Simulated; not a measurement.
# Neighbours in KF, shell by shell

KF in the cubic space group Pm3̄m, with a = 3.208 Å. Cell and atoms were relaxed with LDA.

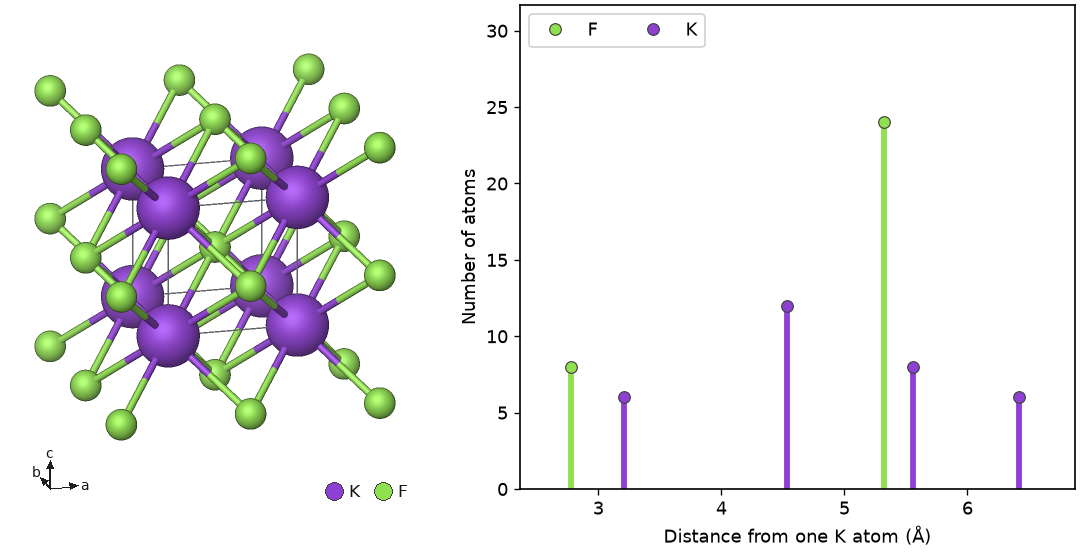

Counting outward from one K, the atoms come in shells: 8 F at 2.78 Å, 6 K at 3.21 Å, 12 K at 4.54 Å and 24 F at 5.32 Å. These are the distances at which a pair distribution function of the crystal peaks. The nearest other K atoms lie 3.21 Å away, 1.15 times as far as the first shell.

| distance (Å) | element | atoms |
| --- | --- | --- |
| 2.778 | F | 8 |
| 3.208 | K | 6 |
| 4.536 | K | 12 |
| 5.319 | F | 24 |
| 5.556 | K | 8 |
| 6.415 | K | 6 |

This is not the usual form of KF, which has the space group Fm3̄m.

Run time: 3.9 s on 4 threads of Intel Xeon Platinum 8488C (Sapphire Rapids), shared host (cell relaxation, LDA, KF, 2 atoms, k-mesh 12×12×12, cutoff 420 eV).
